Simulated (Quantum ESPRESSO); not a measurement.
**EuS: parallel and opposed starts**

Wanted: the moments of EuS and the energy of each order that was tried.

Method: PBE; plane waves with SSSP 1.3 efficiency PBE potentials, no spin-orbit coupling, in Quantum ESPRESSO 7.5.

The database entry behind the starting cell differs from later determinations by our own check (0.1 to 0.3 % short, probably kX units), so it need not match the best structure at ambient conditions.

**1. Starting point**

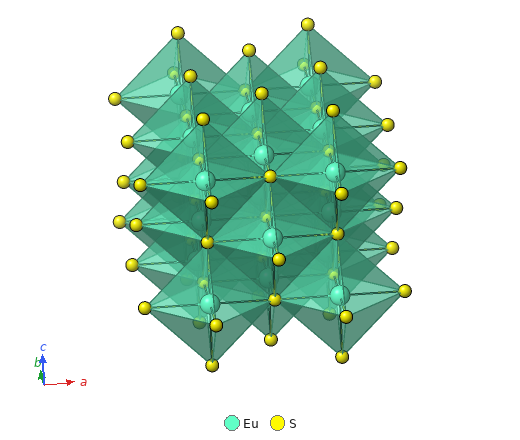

Start, viewed slightly off an axis; europium green, sulfur yellow. 1×2×1 cells are drawn. This picture shows the conventional cell, with its axes. Some periodic images of atoms are drawn too.

The cell comes from the Crystallography Open Database.

**2. Run 1 (ferro +)**

The signs are those of the starting moments on the seeded atoms, the atoms that are given a moment.

ASE passes magmoms on as starting_magnetization. pw.x reads values of 1 or more as Bohr magnetons; where all are smaller, it reads them as fractions of the valence charge.

Contents of pw.py:

```python
from ase import Atoms
from ase.calculators.espresso import Espresso, EspressoProfile

atoms = Atoms(['Eu', 'S'],
    cell=[[0.0, 2.9785, 2.9785],
         [2.9785, 0.0, 2.9785],
         [2.9785, 2.9785, 0.0]],
    scaled_positions=[[0.0, 0.0, 0.0],
         [0.5, 0.5, 0.5]],
    pbc=True,
    magmoms=[7.0, 0.0])
input_data = {
    'control': {'calculation': 'scf', 'prefix': 'pwscf', 'outdir': './tmp', 'disk_io': 'nowf', 'tprnfor': True, 'tstress': True},
    'system': {'ecutwfc': 50.0, 'ecutrho': 400.0, 'nbnd': 22, 'occupations': 'smearing', 'smearing': 'fd', 'degauss': 0.00734986, 'nspin': 2},
    'electrons': {'conv_thr': 4e-09, 'electron_maxstep': 150, 'mixing_beta': 0.3},
}
atoms.calc = Espresso(
    profile=EspressoProfile(command='mpirun -n 2 pw.x -nk 2', pseudo_dir='pseudo'),
    pseudopotentials={'S': 's_pbe_v1.4.uspp.F.UPF', 'Eu': 'Eu.paw.z_17.atompaw.wentzcovitch.v1.2.upf'},
    input_data=input_data,
    kpts=(6, 6, 6),
    koffset=(0, 0, 0))
atoms.get_potential_energy()
energy = atoms.calc.results['free_energy']
print(f'free energy: {energy:.6f} eV')
print('site moments (muB):', atoms.get_magnetic_moments().round(3))
```

Run with:

```sh
OMP_NUM_THREADS=1 python3 pw.py > pw.log
```

Log:

```text
free energy: -9074.423388 eV
site moments (muB): [ 6.709 -0.058]

--- espresso.pwo ---
Program PWSCF v.7.5 starts

Warning: card &CELL ignored
Warning: card &FCP ignored
Warning: card &RISM ignored

     file Eu.paw.z_17.atompaw.wentzcovitch.v1.2.upf: wavefunction(s)  6S 0P 5D 0D 4F 0F renormalized
     Message from routine setup:
     using ibrav=0 with symmetry is DISCOURAGED, use correct ibrav instead

     K-points division:     npool     =       2
     Subspace diagonalization in iterative solution of the eigenvalue problem:

     G-vector sticks info
     --------------------
     sticks:   dense  smooth     PW     G-vecs:    dense   smooth      PW
     Sum        1759     859    253                48119    16889    2741

     Using Slab Decomposition

     bravais-lattice index     =            0
     lattice parameter (alat)  =       7.9600  a.u.
     unit-cell volume          =     356.6313 (a.u.)^3
     number of atoms/cell      =            2
     number of atomic types    =            2
     number of electrons       =        23.00
     number of Kohn-Sham states=           22
     kinetic-energy cutoff     =      50.0000  Ry
     charge density cutoff     =     400.0000  Ry
     scf convergence threshold =      4.0E-09
     mixing beta               =       0.3000
     number of iterations used =            8  plain     mixing
     Exchange-correlation=  SLA  PW   PBX  PBC
                           (   1   4   3   4   0   0   0)

     celldm(1)=   7.959971  celldm(2)=   0.000000  celldm(3)=   0.000000
     celldm(4)=   0.000000  celldm(5)=   0.000000  celldm(6)=   0.000000

     crystal axes: (cart. coord. in units of alat)
               a(1) = (   0.000000   0.707107   0.707107 )
               a(2) = (   0.707107   0.000000   0.707107 )
               a(3) = (   0.707107   0.707107   0.000000 )

     reciprocal axes: (cart. coord. in units 2 pi/alat)
               b(1) = ( -0.707107  0.707107  0.707107 )
               b(2) = (  0.707107 -0.707107  0.707107 )
               b(3) = (  0.707107  0.707107 -0.707107 )

     PseudoPot. # 1 for Eu read from file:
     Eu.paw.z_17.atompaw.wentzcovitch.v1.2.upf
     Pseudo is Projector augmented-wave + core cor, Zval = 17.0
     Generated using ATOMPAW code
     Shape of augmentation charge: BESSEL
     Using radial grid of 1109 points,  8 beta functions with:
                l(1) =   0
                l(2) =   0
                l(3) =   1
                l(4) =   1
                l(5) =   2
                l(6) =   2
                l(7) =   3
                l(8) =   3
     Q(r) pseudized with 0 coefficients

     PseudoPot. # 2 for S  read from file:
     s_pbe_v1.4.uspp.F.UPF
     Pseudo is Ultrasoft + core correction, Zval =  6.0
     Generated by new atomic code, or converted to UPF format
     Using radial grid of  907 points,  6 beta functions with:
                l(1) =   0
                l(2) =   0
                l(3) =   1
                l(4) =   1
                l(5) =   2
                l(6) =   2
     Q(r) pseudized with  8 coefficients,  rinner =    1.300   1.300   1.300
                                                       1.300   1.300

     atomic species   valence    mass     pseudopotential
     Eu               17.00   151.96400     Eu( 1.00)
     S                 6.00    32.06000     S ( 1.00)

     Starting magnetic structure
     atomic species   magnetization
     Eu              0.412
     S               0.000

     48 Sym. Ops., with inversion, found

   Cartesian axes

     site n.     atom                  positions (alat units)
         1        Eu     tau(   1) = (   0.0000000   0.0000000   0.0000000  )
         2        S      tau(   2) = (   0.7071068   0.7071068   0.7071068  )

     number of k points=    16  Fermi-Dirac smearing, width (Ry)=  0.0073
                       cart. coord. in units 2pi/alat
        k(    1) = (   0.0000000   0.0000000   0.0000000), wk =   0.0046296
        k(    2) = (   0.1178511   0.1178511  -0.1178511), wk =   0.0370370
        k(    3) = (   0.2357023   0.2357023  -0.2357023), wk =   0.0370370
        k(    4) = (  -0.3535534  -0.3535534   0.3535534), wk =   0.0185185
        k(    5) = (   0.2357023   0.0000000  -0.0000000), wk =   0.0277778
        [... 11 further k-points ...]

     Dense  grid:    48119 G-vectors     FFT dimensions: (  54,  54,  54)

     Smooth grid:    16889 G-vectors     FFT dimensions: (  36,  36,  36)

     Generating pointlists ...
     new r_m :   0.2917 (alat units)  2.3218 (a.u.) for type    1
     new r_m :   0.2917 (alat units)  2.3218 (a.u.) for type    2

     Initial potential from superposition of free atoms

     starting charge      22.9952, renormalised to      23.0000
     Starting wfcs are   36 randomized atomic wfcs
     Checking if some PAW data can be deallocated...

     Self-consistent Calculation

     iteration #  1     ecut=    50.00 Ry     beta= 0.30
     Davidson diagonalization with overlap
     ethr =  1.00E-02,  avg # of iterations =  6.6

     total energy              =    -666.76817848 Ry
     estimated scf accuracy    <       0.55192579 Ry

     total magnetization       =     7.00 Bohr mag/cell
     absolute magnetization    =     7.23 Bohr mag/cell

     iteration #  2     ecut=    50.00 Ry     beta= 0.30
     Davidson diagonalization with overlap
     ethr =  2.40E-03,  avg # of iterations =  2.2

     total energy              =    -666.89319234 Ry
     estimated scf accuracy    <       0.08962522 Ry

     total magnetization       =     6.95 Bohr mag/cell
     absolute magnetization    =     7.12 Bohr mag/cell

     iteration #  3     ecut=    50.00 Ry     beta= 0.30
     Davidson diagonalization with overlap
     ethr =  3.90E-04,  avg # of iterations =  2.0

     total energy              =    -666.94199206 Ry
     estimated scf accuracy    <       0.06620844 Ry

     total magnetization       =     7.00 Bohr mag/cell
     absolute magnetization    =     7.22 Bohr mag/cell

     [... further iterations left out ...]

     iteration # 13     ecut=    50.00 Ry     beta= 0.30
     Davidson diagonalization with overlap
     ethr =  1.36E-10,  avg # of iterations =  1.4

     total energy              =    -666.95787523 Ry
     estimated scf accuracy    <       0.00000162 Ry

     total magnetization       =     6.95 Bohr mag/cell
     absolute magnetization    =     7.08 Bohr mag/cell

     iteration # 14     ecut=    50.00 Ry     beta= 0.30
     Davidson diagonalization with overlap
     ethr =  1.36E-10,  avg # of iterations =  3.8

     total energy              =    -666.95787560 Ry
     estimated scf accuracy    <       0.00000033 Ry

     total magnetization       =     6.95 Bohr mag/cell
     absolute magnetization    =     7.08 Bohr mag/cell

     iteration # 15     ecut=    50.00 Ry     beta= 0.30
     Davidson diagonalization with overlap
     ethr =  1.36E-10,  avg # of iterations =  2.5

     total energy              =    -666.95787567 Ry
     estimated scf accuracy    <          9.2E-09 Ry

     total magnetization       =     6.95 Bohr mag/cell
     absolute magnetization    =     7.08 Bohr mag/cell

     iteration # 16     ecut=    50.00 Ry     beta= 0.30
     Davidson diagonalization with overlap
     ethr =  4.01E-11,  avg # of iterations =  1.0

     Magnetic moment per site  (integrated on atomic sphere of radius R)
     atom   1 (R=0.292)  charge= 14.6030  magn=  6.7087
     atom   2 (R=0.292)  charge=  5.5039  magn= -0.0583

     End of self-consistent calculation

     [... lines left out ...]
     the Fermi energy is    10.5744 ev

!    total energy              =    -666.95787566 Ry
     estimated scf accuracy    <          4.0E-09 Ry
     smearing contrib. (-TS)   =      -0.00399911 Ry
     internal energy E=F+TS    =    -666.95387656 Ry

     The total energy is F=E-TS. E is the sum of the following terms:
     one-electron contribution =     -87.79932570 Ry
     hartree contribution      =      59.64192846 Ry
     xc contribution           =     -29.81073493 Ry
     ewald contribution        =    -152.11607848 Ry
     one-center paw contrib.   =    -456.86966591 Ry

     total magnetization       =     6.95 Bohr mag/cell
     absolute magnetization    =     7.08 Bohr mag/cell

     convergence has been achieved in  16 iterations

     Forces acting on atoms (cartesian axes, Ry/au):

     atom    1 type  1   force =     0.00000000    0.00000000    0.00000000
     atom    2 type  2   force =     0.00000000   -0.00000000    0.00000000

     Total force =     0.000000     Total SCF correction =     0.000000

     Computing stress (Cartesian axis) and pressure

          total   stress  (Ry/bohr**3)                   (kbar)     P=      -32.75
  -0.00022260   0.00000000   0.00000000          -32.75        0.00        0.00
   0.00000000  -0.00022260  -0.00000000            0.00      -32.75       -0.00
   0.00000000   0.00000000  -0.00022260            0.00        0.00      -32.75

=------------------------------------------------------------------------------=
   JOB DONE.
=------------------------------------------------------------------------------=
```

Elapsed: 52 s, on 2 MPI ranks of Intel Xeon Platinum 8488C (Sapphire Rapids), shared host; peak memory 0.7 GiB.

Spin moment in the atom's sphere by atom:

```csv
atom,spin moment in the atom's sphere (μB)
Eu1,6.71
S2,-0.06
```

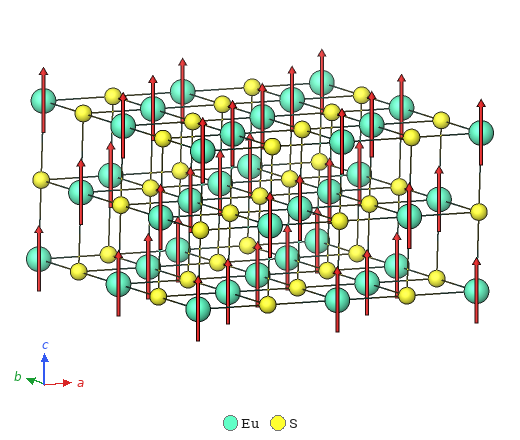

Spin moment in the atom's sphere as arrows, the longest 6.71 μB. Up and down stand for the sign. Arrows give size and sign along the axis of quantisation, drawn up and down the page. 2×2×1 conventional cells are drawn. Some periodic images of atoms are drawn too.

Numbers from this step:

| Item | Value |
| --- | --- |
| smearing term TS | 0.05441 eV |
| pressure | -3.275 GPa |
| magnetization | 6.946 μB |
| absolute magnetization | 7.076 μB |
| final state | ferromagnetic |

**3. Start 2: antiferro q=(0,1/2,1/2) +−**

This order needs a doubled cell of 4 atoms. The wavevector q is in fractions of the reciprocal vectors of the crystal's primitive cell, as the cells of these inputs are built from it; moments change sign between cells as cos(2π q·R).

Contents of pw.py:

```python
from ase import Atoms
from ase.calculators.espresso import Espresso, EspressoProfile

atoms = Atoms(['Eu', 'Eu', 'S', 'S'],
    cell=[[0.0, 2.9785, 2.9785],
         [5.957, 0.0, 5.957],
         [5.957, 2.9785, 2.9785]],
    scaled_positions=[[0.0, 0.0, 0.0],
         [0.0, 0.5, 0.0],
         [0.5, 0.0, 0.5],
         [0.5, 0.5, 0.5]],
    pbc=True,
    magmoms=[7.0, -7.0, 0.0, 0.0])
input_data = {
    'control': {'calculation': 'scf', 'prefix': 'pwscf', 'outdir': './tmp', 'disk_io': 'nowf', 'tprnfor': True, 'tstress': True},
    'system': {'ecutwfc': 50.0, 'ecutrho': 400.0, 'nbnd': 32, 'occupations': 'smearing', 'smearing': 'fd', 'degauss': 0.00734986, 'nspin': 2},
    'electrons': {'conv_thr': 8e-09, 'electron_maxstep': 150, 'mixing_beta': 0.3},
}
atoms.calc = Espresso(
    profile=EspressoProfile(command='mpirun -n 2 pw.x -nk 2', pseudo_dir='pseudo'),
    pseudopotentials={'S': 's_pbe_v1.4.uspp.F.UPF', 'Eu': 'Eu.paw.z_17.atompaw.wentzcovitch.v1.2.upf'},
    input_data=input_data,
    kpts=(6, 3, 6),
    koffset=(0, 0, 0))
atoms.get_potential_energy()
energy = atoms.calc.results['free_energy']
print(f'free energy: {energy:.6f} eV')
print('site moments (muB):', atoms.get_magnetic_moments().round(3))
```

Run with:

```sh
OMP_NUM_THREADS=1 python3 pw.py > pw.log
```

Log:

```text
[banner, memory and clock lines left out]
free energy: -18148.803322 eV
site moments (muB): [ 6.673 -6.673  0.023 -0.023]

--- espresso.pwo ---
Program PWSCF v.7.5 starts

Warning: card &CELL ignored
Warning: card &FCP ignored
Warning: card &RISM ignored

     file Eu.paw.z_17.atompaw.wentzcovitch.v1.2.upf: wavefunction(s)  6S 0P 5D 0D 4F 0F renormalized
     file Eu.paw.z_17.atompaw.wentzcovitch.v1.2.upf: wavefunction(s)  6S 0P 5D 0D 4F 0F renormalized
     Message from routine setup:
     using ibrav=0 with symmetry is DISCOURAGED, use correct ibrav instead

     bravais-lattice index     =            0
     lattice parameter (alat)  =       7.9600  a.u.
     unit-cell volume          =     713.2625 (a.u.)^3
     number of atoms/cell      =            4
     number of atomic types    =            3
     number of electrons       =        46.00
     number of Kohn-Sham states=           32
     kinetic-energy cutoff     =      50.0000  Ry
     charge density cutoff     =     400.0000  Ry
     scf convergence threshold =      8.0E-09
     mixing beta               =       0.3000
     number of iterations used =            8  plain     mixing
     Exchange-correlation=  SLA  PW   PBX  PBC
                           (   1   4   3   4   0   0   0)

     celldm(1)=   7.959971  celldm(2)=   0.000000  celldm(3)=   0.000000
     celldm(4)=   0.000000  celldm(5)=   0.000000  celldm(6)=   0.000000

     crystal axes: (cart. coord. in units of alat)
               a(1) = (   0.000000   0.707107   0.707107 )
               a(2) = (   1.414214   0.000000   1.414214 )
               a(3) = (   1.414214   0.707107   0.707107 )

     reciprocal axes: (cart. coord. in units 2 pi/alat)
               b(1) = ( -0.707107  0.707107  0.707107 )
               b(2) = ( -0.000000 -0.707107  0.707107 )
               b(3) = (  0.707107  0.707107 -0.707107 )

     PseudoPot. # 1 for Eu read from file:
     Eu.paw.z_17.atompaw.wentzcovitch.v1.2.upf
     Pseudo is Projector augmented-wave + core cor, Zval = 17.0

     PseudoPot. # 2 for Eu read from file:
     Eu.paw.z_17.atompaw.wentzcovitch.v1.2.upf
     Pseudo is Projector augmented-wave + core cor, Zval = 17.0

     PseudoPot. # 3 for S  read from file:
     s_pbe_v1.4.uspp.F.UPF
     Pseudo is Ultrasoft + core correction, Zval =  6.0

     atomic species   valence    mass     pseudopotential
     Eu               17.00   151.96400     Eu( 1.00)
     Eu1              17.00   151.96400     Eu( 1.00)
     S                 6.00    32.06000     S ( 1.00)

     Starting magnetic structure
     atomic species   magnetization
     Eu              0.412
     Eu1            -0.412
     S               0.000

     16 Sym. Ops., with inversion, found

   Cartesian axes

     site n.     atom                  positions (alat units)
         1        Eu     tau(   1) = (   0.0000000   0.0000000   0.0000000  )
         2        Eu1    tau(   2) = (   0.7071068   0.0000000   0.7071068  )
         3        S      tau(   3) = (   0.7071068   0.7071068   0.7071068  )
         4        S      tau(   4) = (   1.4142136   0.7071068   1.4142136  )

     number of k points=    20  Fermi-Dirac smearing, width (Ry)=  0.0073
                       cart. coord. in units 2pi/alat
        k(    1) = (   0.0000000   0.0000000   0.0000000), wk =   0.0092593
        k(    2) = (   0.1178511   0.1178511  -0.1178511), wk =   0.0740741
        k(    3) = (   0.2357023   0.2357023  -0.2357023), wk =   0.0740741
        k(    4) = (  -0.3535534  -0.3535534   0.3535534), wk =   0.0185185
        k(    5) = (  -0.0000000  -0.2357023   0.2357023), wk =   0.0370370
        [... 15 further k-points ...]

     Dense  grid:    96223 G-vectors     FFT dimensions: (  54, 108,  90)

     Smooth grid:    33943 G-vectors     FFT dimensions: (  36,  72,  64)

     Generating pointlists ...
     new r_m :   0.2917 (alat units)  2.3218 (a.u.) for type    1
     new r_m :   0.2917 (alat units)  2.3218 (a.u.) for type    2
     new r_m :   0.2917 (alat units)  2.3218 (a.u.) for type    3

     Initial potential from superposition of free atoms

     starting charge      45.9905, renormalised to      46.0000
     Starting wfcs are   72 randomized atomic wfcs
     Checking if some PAW data can be deallocated...

     Self-consistent Calculation

     iteration #  1     ecut=    50.00 Ry     beta= 0.30
     Davidson diagonalization with overlap
     ethr =  1.00E-02,  avg # of iterations =  1.9

     total energy              =   -1333.53883771 Ry
     estimated scf accuracy    <       1.09071800 Ry

     total magnetization       =    -0.00 Bohr mag/cell
     absolute magnetization    =    14.28 Bohr mag/cell

     iteration #  2     ecut=    50.00 Ry     beta= 0.30
     Davidson diagonalization with overlap
     ethr =  2.37E-03,  avg # of iterations =  2.0

     total energy              =   -1333.79543985 Ry
     estimated scf accuracy    <       0.16088779 Ry

     total magnetization       =     0.02 Bohr mag/cell
     absolute magnetization    =    13.90 Bohr mag/cell

     [... further iterations left out ...]

     iteration # 16     ecut=    50.00 Ry     beta= 0.30
     Davidson diagonalization with overlap
     ethr =  2.38E-09,  avg # of iterations =  1.9

     total energy              =   -1333.91255740 Ry
     estimated scf accuracy    <       0.00000098 Ry

     total magnetization       =     0.00 Bohr mag/cell
     absolute magnetization    =    13.78 Bohr mag/cell

     iteration # 17     ecut=    50.00 Ry     beta= 0.30
     Davidson diagonalization with overlap
     ethr =  2.13E-09,  avg # of iterations =  1.1

     Magnetic moment per site  (integrated on atomic sphere of radius R)
     atom   1 (R=0.292)  charge= 14.6018  magn=  6.6730
     atom   2 (R=0.292)  charge= 14.6019  magn= -6.6731
     atom   3 (R=0.292)  charge=  5.5035  magn=  0.0229
     atom   4 (R=0.292)  charge=  5.5035  magn= -0.0229

     End of self-consistent calculation

     [... lines left out ...]
     the Fermi energy is    10.5600 ev

!    total energy              =   -1333.91255747 Ry
     estimated scf accuracy    <          2.2E-09 Ry
     smearing contrib. (-TS)   =      -0.00901748 Ry
     internal energy E=F+TS    =   -1333.90353999 Ry

     The total energy is F=E-TS. E is the sum of the following terms:
     one-electron contribution =    -175.60661885 Ry
     hartree contribution      =     119.27997896 Ry
     xc contribution           =     -59.61318714 Ry
     ewald contribution        =    -304.23215696 Ry
     one-center paw contrib.   =    -913.73155600 Ry

     total magnetization       =    -0.00 Bohr mag/cell
     absolute magnetization    =    13.78 Bohr mag/cell

     convergence has been achieved in  17 iterations

     Forces acting on atoms (cartesian axes, Ry/au):

     atom    1 type  1   force =     0.00000000    0.00000000   -0.00000000
     atom    2 type  2   force =    -0.00000000   -0.00000000    0.00000000
     atom    3 type  3   force =    -0.00000000   -0.00000000    0.00000000
     atom    4 type  3   force =    -0.00000000   -0.00000000    0.00000000

     Total force =     0.000000     Total SCF correction =     0.000000

     Computing stress (Cartesian axis) and pressure

          total   stress  (Ry/bohr**3)                   (kbar)     P=      -30.85
  -0.00019597  -0.00000000   0.00000000          -28.83       -0.00        0.00
  -0.00000000  -0.00021661   0.00000000           -0.00      -31.86        0.00
   0.00000000   0.00000000  -0.00021661            0.00        0.00      -31.86
```

Run time: 3.5 min. Hardware: 2 MPI ranks; peak memory 1.3 GiB.

Spin moment in the atom's sphere by atom:

```csv
atom,spin moment in the atom's sphere (μB)
Eu1,6.67
Eu2,-6.67
S3,0.02
S4,-0.02
```

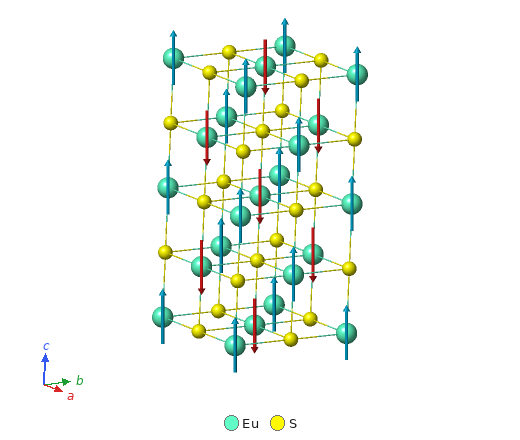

Spin moment in the atom's sphere as arrows, the longest 6.67 μB. Up and down stand for the sign. Arrows give size and sign along the axis of quantisation, drawn up and down the page. The two directions have two colours. 1×1×2 conventional cells are drawn. Some periodic images of atoms are drawn too.

Read from the output:

* smearing term TS: 0.1227 eV
* pressure: -3.085 GPa
* magnetization: 0 μB
* absolute magnetization: 13.78 μB
* final state: antiferromagnetic

[end of part 1 of 2]

[Logs and program files are shortened in this print: banners, set-up blocks, solver, clock and traceback lines can be left out without a mark of their own.]

[Logs are printed without paths, hosts, clocks, repeated set-up lines and the standing remarks that a program may print on its own settings, such as how far it seeks lower states.]

[Hosts, paths, dates, database ids (printed as entryN), source tags and the programs' standing remarks are cut or masked in the printed files.]

[Where a cell is said to come from a database of computed structures, the database is the Materials Project.]
